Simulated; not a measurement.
# Mg2Ge: how the settings move a single-point run

Aim: see which settings change the result for Mg2Ge, by how much, and at what cost.

Computed with an electronic-structure code (reference: DFT, PBEsol, plane waves, PAW, unless a step's input says otherwise).

1 further run of the same task is left out (set aside as unsound or not needed).

## 1. The structure to begin with

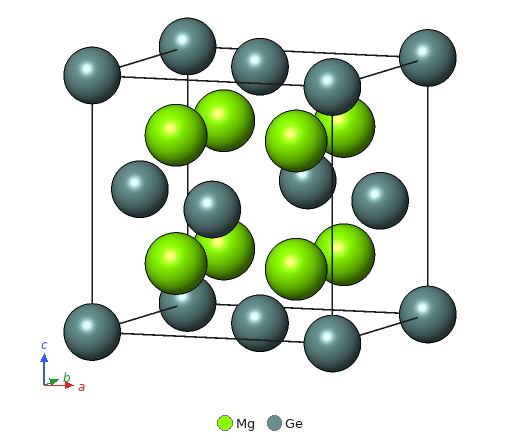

The starting structure, seen slightly off an axis (magnesium green, germanium teal). Atoms on the faces are drawn again on the opposite ones. The cell drawn here is the conventional one.

As a file:

```xyz
3
Lattice="0.0000 3.1831 3.1831 3.1831 0.0000 3.1831 3.1831 3.1831 0.0000" Properties=species:S:1:pos:R:3 pbc="T T T"
Mg    4.7747    4.7747    4.7747
Mg    1.5916    1.5916    1.5916
Ge    0.0000    0.0000    0.0000
```

## 2. The reference run

File input.yaml:

```yaml
crystal:
  lattice:
    - [0.0, 3.1831056351, 3.1831056351]
    - [3.1831056351, 0.0, 3.1831056351]
    - [3.1831056351, 3.1831056351, 0.0]
  atoms:
    - { symbol: Mg, position: [0.75, 0.75, 0.75] }
    - { symbol: Mg, position: [0.25, 0.25, 0.25] }
    - { symbol: Ge, position: [0.0, 0.0, 0.0] }
kpoints:
  mp_grid: { grid: [6, 6, 6] }
hamiltonian:
  xc: pbesol
scf:
  occupations: { method: fermi_dirac, width: 0.02 }
  n_extra_bands: 4
output:
  forces: true
  stress: true
  eigenvalues: true
```

Run with:

```sh
$ dft run input.yaml --threads 4 --pin off --max-ram 4608MiB --backend cpu --events-out ev --progress --plain --runs-dir out
```

Standard output, cut to the lines that bear on the results:

```text
Warning: RAYON_NUM_THREADS=4 ignored (pool sized by the plan → 4); use --threads N
scf.n_extra_bands = 4 over 17 filled bands (N_el = 34.0): the run solves 21 bands
[...]
Pseudopotentials: kind: paw
Pseudopotential: Mg, paw, valence charge 10, recommended cutoff 420 eV (normal), Mg.paw
Pseudopotential: Ge, paw, valence charge 14, recommended cutoff 420 eV (normal), Ge.paw
Functional definition: PBEsol
[...]
Crystal: 3 atoms, lattice volume = 64.503 Å³
Basis set: ecut = 420 eV, 1243 PW (Γ), exchange–correlation on 64×64×64 points (8 copies of the dense FFT grid, shifted against one another)
Bands: 21, of which v1, the nominal top of the filled ones, is band 17 counted from 1 (16 counted from 0)
Symmetry: 48 space group operations
Space group: Fm-3m (ITA 225), of the structure as read, at distance tolerance 4.0e-5 Å
k-points: 16 of 216
[...]
SCF iter   1: F=—  HF=-8078.439252 eV  |F-HF|=—  |Δ(HF+E_count)|=         —  Δρ=5.27e-3  dr2=4.09e-2  ethr=1.77e-3  ⟨swp⟩=5.9  Hψ=1492  notcnv=0
[...]
SCF iter   8: F=-8078.427972 eV  HF=-8078.427972 eV  |F-HF|=3.77e-9  |Δ(HF+E_count)|=   2.77e-8  Δρ=2.78e-6  dr2=5.67e-9  ethr=2.94e-10  ⟨swp⟩=4.2  Hψ=1119  notcnv=0
[...]
SCF converged after 8 iterations
Free energy (F): -8078.427972 eV
[...]
E sigma→0 (E₀):  -8078.427752 eV
Entropy (-TS):   -0.000440 eV (-0.147 meV/atom)
Fermi energy:    6.936832 eV
[...]
--- Forces (eV/Å), atoms counted from 1 ---
  atom   1  Mg     0.00000000    -0.00000000     0.00000000
  atom   2  Mg    -0.00000000     0.00000000     0.00000000
  atom   3  Ge    -0.00000000     0.00000000    -0.00000000
[...]
--- Stress (GPa, compression-positive) ---
       -0.117181      -0.000000       0.000000
       -0.000000      -0.117181       0.000000
        0.000000       0.000000      -0.117181
  P = ⅓ Tr σ = -0.1172 GPa (-1.172 kbar)
--- Band table (eV; the first three rows and the last of 16) ---
  k-point 0: bands = ["-68.8121", "-68.8090", "-35.7599", "-35.7599", "-35.7599", "-35.7455", "-35.7455", "-35.7455", "-16.7610", "-16.7610", "-16.7610", "-16.7429", "-16.7429", "-2.8904", "6.8997", "6.8997", "6.8997", "7.9238", "9.7295", "9.7295", "9.7295"]
[...]
```

It took 1 s on 4 threads of Arm Neoverse N1, shared host; peak memory 0.32 GiB.

## 3. Changed: occupations.method tetrahedron, width left out

Changes to input.yaml since step 2:

```diff
@@ -14,3 +14,3 @@
 scf:
-  occupations: { method: fermi_dirac, width: 0.02 }
+  occupations: { method: tetrahedron }
   n_extra_bands: 4
```

Run with:

```sh
$ dft run input.yaml --threads 4 --pin off --max-ram 4608MiB --backend cpu --events-out ev --progress --plain --runs-dir out
```

Standard output, cut to the lines that bear on the results:

```text
Warning: output.forces, output.stress, relax.cell or npt_langevin: where a Kohn–Sham band that disperses or a degenerate level is filled in part under the method tetrahedron, the forces or the stress that this run publishes need not agree with its energy (scf.occupations.method in the [...]
Warning: RAYON_NUM_THREADS=4 ignored (pool sized by the plan → 4); use --threads N
scf.n_extra_bands = 4 over 17 filled bands (N_el = 34.0): the run solves 21 bands
[...]
[... 4 set-up lines as earlier in the session ...]
[...]
Crystal: 3 atoms, lattice volume = 64.503 Å³
Basis set: ecut = 420 eV, 1243 PW (Γ), exchange–correlation on 64×64×64 points (8 copies of the dense FFT grid, shifted against one another)
Bands: 21, of which v1, the nominal top of the filled ones, is band 17 counted from 1 (16 counted from 0)
[... 1 set-up line as earlier in the session ...]
[...]
k-points: 16 of 216
[...]
SCF iter   1: F=—  HF=-8078.438209 eV  |F-HF|=—  |Δ(HF+E_count)|=         —  Δρ=4.91e-3  dr2=3.44e-2  ethr=1.77e-3  ⟨swp⟩=5.9  Hψ=1493  notcnv=0
[...]
SCF iter   7: F=-8078.427807 eV  HF=-8078.427807 eV  |F-HF|=1.05e-9  |Δ(HF+E_count)|=   2.06e-8  Δρ=1.50e-6  dr2=9.72e-10  ethr=7.99e-11  ⟨swp⟩=4.0  Hψ=1018  notcnv=0
[...]
SCF converged after 7 iterations
Stability not checked: this state was not tested for a lower state beside it, because cold or Methfessel-Paxton smearing, or corrected tetrahedra, fill the levels in a way that the test cannot read (fill_not_monotonic; see scf.lower_state_search)
Free energy (F): -8078.427807 eV
[...]
E sigma→0 (E₀):  -8078.427807 eV
Fermi energy:    6.902033 eV
[...]
--- Forces (eV/Å), atoms counted from 1 ---
  atom   1  Mg    -0.00000000     0.00000000    -0.00000000
  atom   2  Mg    -0.00000000    -0.00000000    -0.00000000
  atom   3  Ge    -0.00000000     0.00000000     0.00000000
[...]
--- Stress (GPa, compression-positive) ---
       -0.108919      -0.000000       0.000000
       -0.000000      -0.108919      -0.000000
       -0.000000       0.000000      -0.108919
  P = ⅓ Tr σ = -0.1089 GPa (-1.089 kbar)
--- Band table (eV; the first three rows and the last of 16) ---
[... band rows left out ...]
[...]
```

It took 1 s on 4 threads of Arm Neoverse N1, shared host; peak memory 0.32 GiB.

Changing the smearing hardly moves the energy: 0.0 meV/atom. Cost: 7 SCF cycles against 8.

## 4. Variant: xc_grid 1

Changes to input.yaml since step 2:

```diff
@@ -20 +20,3 @@
   eigenvalues: true
+basis:
+  xc_grid: 1
```

Run with:

```sh
$ dft run input.yaml --threads 4 --pin off --max-ram 4608MiB --backend cpu --events-out ev --progress --plain --runs-dir out
```

Standard output, cut to the lines that bear on the results:

```text
Warning: RAYON_NUM_THREADS=4 ignored (pool sized by the plan → 4); use --threads N
scf.n_extra_bands = 4 over 17 filled bands (N_el = 34.0): the run solves 21 bands
[...]
[... 4 set-up lines as earlier in the session ...]
[...]
Crystal: 3 atoms, lattice volume = 64.503 Å³
Basis set: ecut = 420 eV, 1243 PW (Γ)
Bands: 21, of which v1, the nominal top of the filled ones, is band 17 counted from 1 (16 counted from 0)
[... 2 set-up lines as earlier in the session ...]
k-points: 16 of 216
[...]
SCF iter   1: F=—  HF=-8078.439249 eV  |F-HF|=—  |Δ(HF+E_count)|=         —  Δρ=5.27e-3  dr2=4.09e-2  ethr=1.77e-3  ⟨swp⟩=5.9  Hψ=1492  notcnv=0
[...]
SCF iter   8: F=-8078.427975 eV  HF=-8078.427975 eV  |F-HF|=3.84e-9  |Δ(HF+E_count)|=   2.76e-8  Δρ=2.79e-6  dr2=5.72e-9  ethr=2.94e-10  ⟨swp⟩=4.2  Hψ=1116  notcnv=0
[...]
SCF converged after 8 iterations
Free energy (F): -8078.427975 eV
[...]
E sigma→0 (E₀):  -8078.427754 eV
Entropy (-TS):   -0.000440 eV (-0.147 meV/atom)
Fermi energy:    6.936837 eV
[...]
--- Forces (eV/Å), atoms counted from 1 ---
  atom   1  Mg     0.00000000     0.00000000     0.00000000
  atom   2  Mg     0.00000000     0.00000000     0.00000000
  atom   3  Ge    -0.00000000    -0.00000000    -0.00000000
[...]
--- Stress (GPa, compression-positive) ---
       -0.117195      -0.000000       0.000000
       -0.000000      -0.117195       0.000000
        0.000000       0.000000      -0.117195
  P = ⅓ Tr σ = -0.1172 GPa (-1.172 kbar)
--- Band table (eV; the first three rows and the last of 16) ---
  k-point 0: bands = ["-68.8121", "-68.8091", "-35.7599", "-35.7599", "-35.7599", "-35.7455", "-35.7455", "-35.7455", "-16.7610", "-16.7610", "-16.7610", "-16.7429", "-16.7429", "-2.8904", "6.8997", "6.8997", "6.8997", "7.9239", "9.7295", "9.7295", "9.7295"]
[...]
```

Wall time 0.97 s (4 threads of Arm Neoverse N1, shared host); peak memory 0.32 GiB.

Changing the numerical grids hardly moves the energy: 0.0 meV/atom.

## 5. Changed: occupations.method methfessel_paxton, occupations.width 0.5

Changes to input.yaml since step 2:

```diff
@@ -14,3 +14,3 @@
 scf:
-  occupations: { method: fermi_dirac, width: 0.02 }
+  occupations: { method: methfessel_paxton, width: 0.5 }
   n_extra_bands: 4
```

Run with:

```sh
$ dft run input.yaml --threads 4 --pin off --max-ram 4608MiB --backend cpu --events-out ev --progress --plain --runs-dir out
```

Standard output, cut to the lines that bear on the results:

```text
Warning: RAYON_NUM_THREADS=4 ignored (pool sized by the plan → 4); use --threads N
scf.n_extra_bands = 4 over 17 filled bands (N_el = 34.0): the run solves 21 bands
[...]
[... 4 set-up lines as earlier in the session ...]
[...]
Crystal: 3 atoms, lattice volume = 64.503 Å³
Basis set: ecut = 420 eV, 1243 PW (Γ), exchange–correlation on 64×64×64 points (8 copies of the dense FFT grid, shifted against one another)
Bands: 21, of which v1, the nominal top of the filled ones, is band 17 counted from 1 (16 counted from 0)
[... 2 set-up lines as earlier in the session ...]
k-points: 16 of 216
[...]
Free energy (F): -8078.421101 eV
[...]
E sigma→0 (E₀):  -8078.426122 eV
Entropy (-TS):   0.020085 eV (6.695 meV/atom)
Fermi energy:    7.004180 eV
Step filling:    the computed levels leave a gap of 0.0760 eV = 0.2 smearing widths at the electron count; against every level under it full and every level over it empty, smearing changes F+E_penalty+E_count by +6.720 meV and its σ→0 estimate by +1.699 meV
[...]
--- Forces (eV/Å), atoms counted from 1 ---
  atom   1  Mg    -0.00000000     0.00000000     0.00000000
  atom   2  Mg     0.00000000    -0.00000000    -0.00000000
  atom   3  Ge    -0.00000000     0.00000000     0.00000000
[...]
--- Stress (GPa, compression-positive) ---
       -0.177495       0.000000      -0.000000
        0.000000      -0.177495      -0.000000
       -0.000000       0.000000      -0.177495
  P = ⅓ Tr σ = -0.1775 GPa (-1.775 kbar)
--- Band table (eV; the first three rows and the last of 16) ---
[... band rows left out ...]
[...]
```

Run time: 0.94 s. Hardware: 4 threads of Arm Neoverse N1, shared host; peak memory 0.33 GiB.

Changing the smearing moves the energy by +0.5 meV/atom (σ→0 values). Cost: 6 SCF cycles against 8.

## 6. Variant: dispersion d4

Changes to input.yaml since step 2:

```diff
@@ -13,2 +13,3 @@
   xc: pbesol
+  dispersion: d4
 scf:
```

Run with:

```sh
$ dft run input.yaml --threads 4 --pin off --max-ram 4608MiB --backend cpu --events-out ev --progress --plain --runs-dir out
```

Standard output, cut to the lines that bear on the results:

```text
Warning: RAYON_NUM_THREADS=4 ignored (pool sized by the plan → 4); use --threads N
scf.n_extra_bands = 4 over 17 filled bands (N_el = 34.0): the run solves 21 bands
[...]
[... 4 set-up lines as earlier in the session ...]
[...]
Crystal: 3 atoms, lattice volume = 64.503 Å³
Basis set: ecut = 420 eV, 1243 PW (Γ), exchange–correlation on 64×64×64 points (8 copies of the dense FFT grid, shifted against one another)
Bands: 21, of which v1, the nominal top of the filled ones, is band 17 counted from 1 (16 counted from 0)
[... 2 set-up lines as earlier in the session ...]
k-points: 16 of 216
[...]
SCF iter   1: F=—  HF=-8078.812936 eV  |F-HF|=—  |Δ(HF+E_count)|=         —  Δρ=5.27e-3  dr2=4.09e-2  ethr=1.77e-3  ⟨swp⟩=5.9  Hψ=1492  notcnv=0
[...]
SCF iter   8: F=-8078.801656 eV  HF=-8078.801656 eV  |F-HF|=3.77e-9  |Δ(HF+E_count)|=   2.77e-8  Δρ=2.78e-6  dr2=5.67e-9  ethr=2.94e-10  ⟨swp⟩=4.2  Hψ=1119  notcnv=0
[...]
SCF converged after 8 iterations
Free energy (F): -8078.801656 eV
[...]
E sigma→0 (E₀):  -8078.801436 eV
Entropy (-TS):   -0.000440 eV (-0.147 meV/atom)
Fermi energy:    6.936832 eV
[...]
--- Forces (eV/Å), atoms counted from 1 ---
  atom   1  Mg     0.00000000    -0.00000000     0.00000000
  atom   2  Mg    -0.00000000     0.00000000     0.00000000
  atom   3  Ge    -0.00000000     0.00000000     0.00000000
[...]
--- Stress (GPa, compression-positive) ---
       -1.012440      -0.000000       0.000000
       -0.000000      -1.012440       0.000000
        0.000000       0.000000      -1.012440
  P = ⅓ Tr σ = -1.0124 GPa (-10.124 kbar)
--- Band table (eV; the first three rows and the last of 16) ---
[... band rows left out ...]
[...]
```

Wall time 1.1 s (4 threads of Arm Neoverse N1, shared host); peak memory 0.32 GiB.

The energy moves by -124.6 meV/atom, nearly all of it the dispersion term itself (-124.6 meV/atom); that offset belongs to the model and is no gain or loss of stability; the pressure goes from -0.1 to -1.0 GPa.

## 7. Changed: occupations.method cold, occupations.width 0.001

Changes to input.yaml since step 2:

```diff
@@ -14,3 +14,3 @@
 scf:
-  occupations: { method: fermi_dirac, width: 0.02 }
+  occupations: { method: cold, width: 0.001 }
   n_extra_bands: 4
```

Run with:

```sh
$ dft run input.yaml --threads 4 --pin off --max-ram 4608MiB --backend cpu --events-out ev --progress --plain --runs-dir out
```

Standard output, cut to the lines that bear on the results:

```text
Warning: RAYON_NUM_THREADS=4 ignored (pool sized by the plan → 4); use --threads N
scf.n_extra_bands = 4 over 17 filled bands (N_el = 34.0): the run solves 21 bands
[...]
[... 4 set-up lines as earlier in the session ...]
[...]
Crystal: 3 atoms, lattice volume = 64.503 Å³
Basis set: ecut = 420 eV, 1243 PW (Γ), exchange–correlation on 64×64×64 points (8 copies of the dense FFT grid, shifted against one another)
Bands: 21, of which v1, the nominal top of the filled ones, is band 17 counted from 1 (16 counted from 0)
[... 2 set-up lines as earlier in the session ...]
k-points: 16 of 216
[...]
Free energy (F): -8078.427807 eV
[...]
E sigma→0 (E₀):  -8078.427807 eV
Fermi energy:    6.938929 eV
Step filling:    the computed levels leave a gap of 0.0721 eV = 72.1 smearing widths at the electron count; against every level under it full and every level over it empty, smearing changes F+E_penalty+E_count by +0.00e0 meV and its σ→0 estimate by +0.00e0 meV
[...]
--- Forces (eV/Å), atoms counted from 1 ---
  atom   1  Mg    -0.00000000     0.00000000     0.00000000
  atom   2  Mg    -0.00000000     0.00000000     0.00000000
  atom   3  Ge    -0.00000000     0.00000000    -0.00000000
[...]
--- Stress (GPa, compression-positive) ---
       -0.108891       0.000000      -0.000000
        0.000000      -0.108891      -0.000000
       -0.000000       0.000000      -0.108891
  P = ⅓ Tr σ = -0.1089 GPa (-1.089 kbar)
--- Band table (eV; the first three rows and the last of 16) ---
[... band rows left out ...]
[...]
```

Run time: 0.99 s. Hardware: 4 threads of Arm Neoverse N1, shared host; peak memory 0.32 GiB.

Changing the smearing leaves the energy as it was (0.0 meV/atom). Cost: 6 SCF cycles against 8.

## 8. Changing settings: symmetry.detect false

Changes to input.yaml since step 2:

```diff
@@ -9,2 +9,3 @@
     - { symbol: Ge, position: [0.0, 0.0, 0.0] }
+  symmetry: { detect: false }
 kpoints:
```

Run with:

```sh
$ dft run input.yaml --threads 4 --pin off --max-ram 4608MiB --backend cpu --events-out ev --progress --plain --runs-dir out
```

Standard output, cut to the lines that bear on the results:

```text
Warning: RAYON_NUM_THREADS=4 ignored (pool sized by the plan → 4); use --threads N
scf.n_extra_bands = 4 over 17 filled bands (N_el = 34.0): the run solves 21 bands
[...]
[... 4 set-up lines as earlier in the session ...]
[...]
Crystal: 3 atoms, lattice volume = 64.503 Å³
Basis set: ecut = 420 eV, 1243 PW (Γ), exchange–correlation on 64×64×64 points (8 copies of the dense FFT grid, shifted against one another)
Bands: 21, of which v1, the nominal top of the filled ones, is band 17 counted from 1 (16 counted from 0)
Symmetry: 1 space group operations
k-points: 112 of 216 (time reversal used)
[...]
SCF iter   1: F=—  HF=-8078.439372 eV  |F-HF|=—  |Δ(HF+E_count)|=         —  Δρ=5.27e-3  dr2=4.08e-2  ethr=1.77e-3  ⟨swp⟩=6.0  Hψ=10391  notcnv=0
[...]
SCF iter   8: F=-8078.427972 eV  HF=-8078.427972 eV  |F-HF|=7.52e-9  |Δ(HF+E_count)|=   1.49e-8  Δρ=3.43e-6  dr2=8.39e-9  ethr=2.94e-10  ⟨swp⟩=4.2  Hψ=7882  notcnv=0
[...]
SCF converged after 8 iterations
Free energy (F): -8078.427972 eV
[...]
E sigma→0 (E₀):  -8078.427752 eV
Entropy (-TS):   -0.000440 eV (-0.147 meV/atom)
Fermi energy:    6.936831 eV
[...]
--- Forces (eV/Å), atoms counted from 1 ---
  atom   1  Mg    -0.00000027    -0.00000012    -0.00000009
  atom   2  Mg     0.00000025     0.00000012     0.00000007
  atom   3  Ge    -0.00000000    -0.00000001    -0.00000001
[...]
--- Stress (GPa, compression-positive) ---
       -0.117176       0.000001       0.000001
        0.000001      -0.117176       0.000002
        0.000001       0.000002      -0.117176
  P = ⅓ Tr σ = -0.1172 GPa (-1.172 kbar)
--- Band table (eV; the first three rows and the last of 112) ---
[... band rows left out ...]
[...]
```

Run time: 6 s. Hardware: 4 threads of Arm Neoverse N1, shared host; peak memory 0.46 GiB.

Energy and cycle count are those of the reference, so the change (use of symmetry) left the result and the number of cycles as they were. Cost: 6 s against 1 s.

## 9. Comparison

```csv
run,ending,energy change,pressure (GPa),gap (eV),force (eV/Å),cycles,time
reference,converged,0,-0.1,0.07,0.00,8,1 s
"1: occupations.method tetrahedron, width left out",converged,0.0 meV/atom (σ→0),-0.1,0.07,0.00,7,1 s
2: xc_grid 1,converged,0.0 meV/atom,-0.1,0.07,0.00,8,0.97 s
"3: occupations.method methfessel_paxton, occupations.width 0.5",converged,+0.5 meV/atom (σ→0),-0.2,0.08,0.00,6,0.94 s
4: dispersion d4,converged,-124.6 meV/atom (offset of the dispersion model),-1.0,0.07,0.00,8,1.1 s
"5: occupations.method cold, occupations.width 0.001",converged,0.0 meV/atom (σ→0),-0.1,0.07,0.00,6,0.99 s
6: symmetry.detect false,converged,0.0 meV/atom,-0.1,0.07,0.00,8,6 s
```

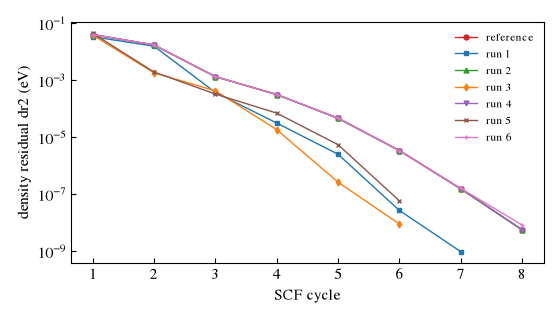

Residual by cycle in the longest SCF loop of each run; runs are numbered as in the table.

Of the variants the dearest is «symmetry.detect false» (6 s), the cheapest «occupations.method methfessel_paxton, occupations.width 0.5» (0.94 s), on a shared host.
